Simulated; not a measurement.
# InP (F-43m): dielectric-dependent hybrid calculation in Python

The task is a dielectric-dependent hybrid calculation, for InP (F-43m).

All numbers are computed with an electronic-structure code, driven from Python. The levels of theory stand in the script.

### Step 1. The structure

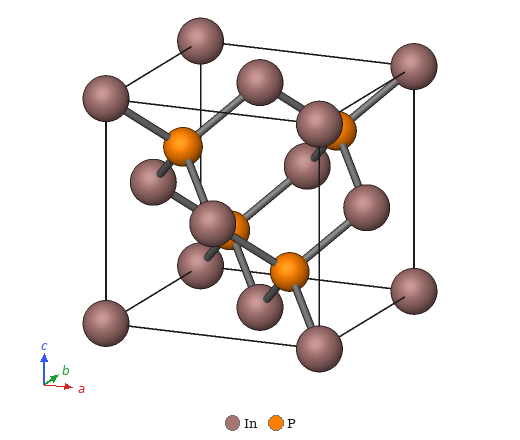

The structure that the script starts from, seen slightly off an axis (indium brown, phosphorus orange). The cell is the conventional one. Atoms on cell faces are repeated.

The script holds or builds the structure itself.

### Step 2. The code

File ddh_inp.py:

```python
"""A hybrid whose exact exchange is one over the dielectric constant of InP."""

import warnings

import dft
import numpy as np

params = {
    "mesh": (4, 4, 4),
    "smearing": "fixed",
}


def count_gap(report):
    # lowest empty less highest filled band, counting bands; zero where they overlap
    return max(report.get("gap_by_band_count_ev") or 0.0, 0.0)


def main() -> None:
    warnings.simplefilter("ignore", dft.DeckWarning)

    structure = (
        dft.Lattice.of((0.0, 2.9305, 2.9305), (2.9305, 0.0, 2.9305), (2.9305, 2.9305, 0.0))
        .atom("In", (0.0, 0.0, 0.0))
        .atom("P", (0.25, 0.25, 0.25))
    )

    calculation = (
        structure.calculation()
        .kpoints(mesh=params["mesh"])
        .occupations(params["smearing"])
        .band_table()
    )
    semilocal = calculation.functional("pbe").run().report
    hybrid = calculation.functional(exchange="pbe", correlation="pbe", exact_fraction="inverse_dielectric").run().report
    alpha = hybrid["hybrid"]["exact_exchange_fraction"]
    print(f"fraction of exact exchange {alpha:.4f}, so eps_inf = {1 / alpha:.2f} on this mesh")
    print(f"gap by band count: {count_gap(semilocal):.3f} eV semilocal, {count_gap(hybrid):.3f} eV hybrid")


if __name__ == "__main__":
    main()
```

### Step 3. The input behind the calls

The package turns the script's settings into the engine's input (first run):

```yaml
crystal:
  lattice:
    - [0.0, 2.9305, 2.9305]
    - [2.9305, 0.0, 2.9305]
    - [2.9305, 2.9305, 0.0]
  atoms:
    - { symbol: In, position: [0.0, 0.0, 0.0] }
    - { symbol: P, position: [0.25, 0.25, 0.25] }
kpoints:
  mp_grid:
    grid: [4, 4, 4]
hamiltonian:
  xc: pbe
scf:
  occupations:
    method: fixed
output:
  eigenvalues: true
```

### Step 4. Running it

Command:

```
$ python ddh_inp.py
```

What it wrote:

```text
fraction of exact exchange 0.0917, so eps_inf = 10.91 on this mesh
gap by band count: 0.702 eV semilocal, 1.235 eV hybrid
```

Run time: 23 s. Hardware: 1 thread of Arm Neoverse V1, shared host; peak memory 0.8 GiB.

### Step 5. What changed from run to run

The engine's inputs for the other runs:

Run 2, against run 1:

```diff
@@ -13 +13,5 @@
-  xc: pbe
+  xc:
+    exchange: pbe
+    correlation: pbe
+    exx:
+      coeff: inverse_dielectric
```

### Step 6. Run by run

The 2 runs, in the order started:

```
run  functional  hamiltonian.xc.exchange  hamiltonian.xc.correlation  energy (eV/atom)  gap on the mesh (eV)  SCF cycles  CPU time (s)
  1         pbe                  not set                     not set        -3176.9362                  0.70           7          0.66
  2     not set                      pbe                         pbe        -3177.6675                  1.24           8            20
```

Totals hang on functional and potentials, so only runs at one level compare.

### Step 7. Summary of results

| quantity | value |
| --- | --- |
| runs compared | 2 |
| gap on the mesh | 0.70 (pbe) to 1.24 eV (the functional composed in the script) |

In words: The fraction is 0.0917, one over a dielectric constant of 10.91 on this mesh. It opens the gap from 0.702 to 1.235 eV, by 0.53 eV. Caveats:
- Energy and stress would still move on a finer k-point mesh.
- The starting cell is as deposited in a crystallographic database.
- Gaps and levels are Kohn-Sham values on a finite set of k-points, without spin-orbit coupling.
- The dielectric constant and the gaps are those of a coarse mesh. Spin-orbit coupling is left out, which matters for heavy elements.
